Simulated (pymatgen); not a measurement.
# X-ray and neutron powder patterns of Li₄VP₂O₉

Li₄VP₂O₉ (space group Cmme, No. 67), with a = 6.792 Å, b = 14.651 Å and c = 7.235 Å (computed by DFT). Both patterns were computed from this one structure by kinematic theory, for X-rays of 0.7293 Å and neutrons of 1.594 Å (nuclear scattering alone). The axis Q = 4π sin θ/λ doesn’t depend on the wavelength, so lines of the same planes stand at the same place.

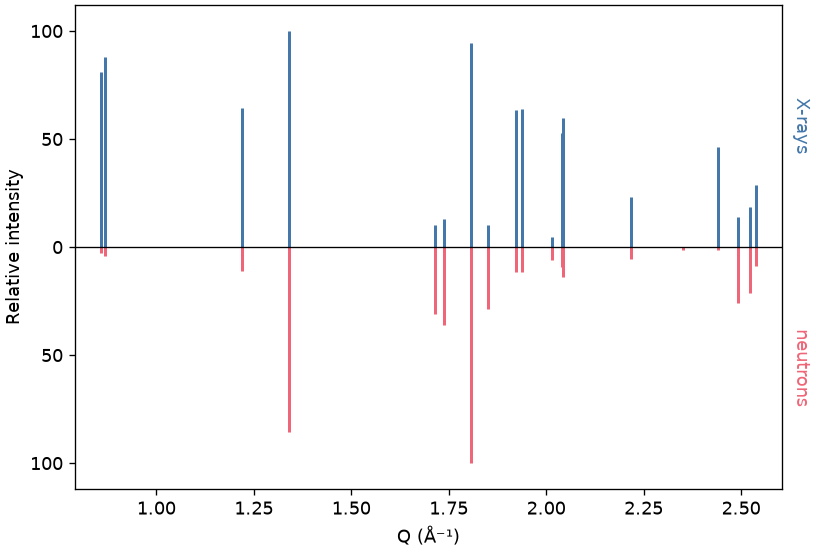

In the range that both cover, (111) (d = 4.691 Å) is the strongest line with X-rays and (131) (d = 3.477 Å) with neutrons. (001) goes from 88 % with X-rays to 4 % with neutrons. X-rays scatter from electrons, so V with 23 of them outweighs Li with 3, and the atoms' scattering falls off towards high Q. Neutrons scatter from nuclei, without such a fall-off, and with scattering lengths that have nothing to do with the number of electrons: −0.4 fm for V, 5.1 fm for P, 5.8 fm for O and −1.9 fm for Li. The negative sign of V and Li means a phase opposite to that of the other nuclei. The X-ray pattern was computed with B factors of 1.2 to 1.9 Å², the neutron pattern with the atoms at rest. Both patterns are scaled to their strongest line in the range shown; lines under about 0.5 % are missing. The structure is taken as given: this run doesn't tell whether it is the form that the compound takes at room conditions.

Measured cost of the runs behind these results (pymatgen, Li4VP2O9), all on 1 thread of Arm Neoverse V2, shared host:

| run | wall time |
| --- | --- |
| X-ray powder pattern | 1.2 s |
| neutron powder pattern | 1.2 s |
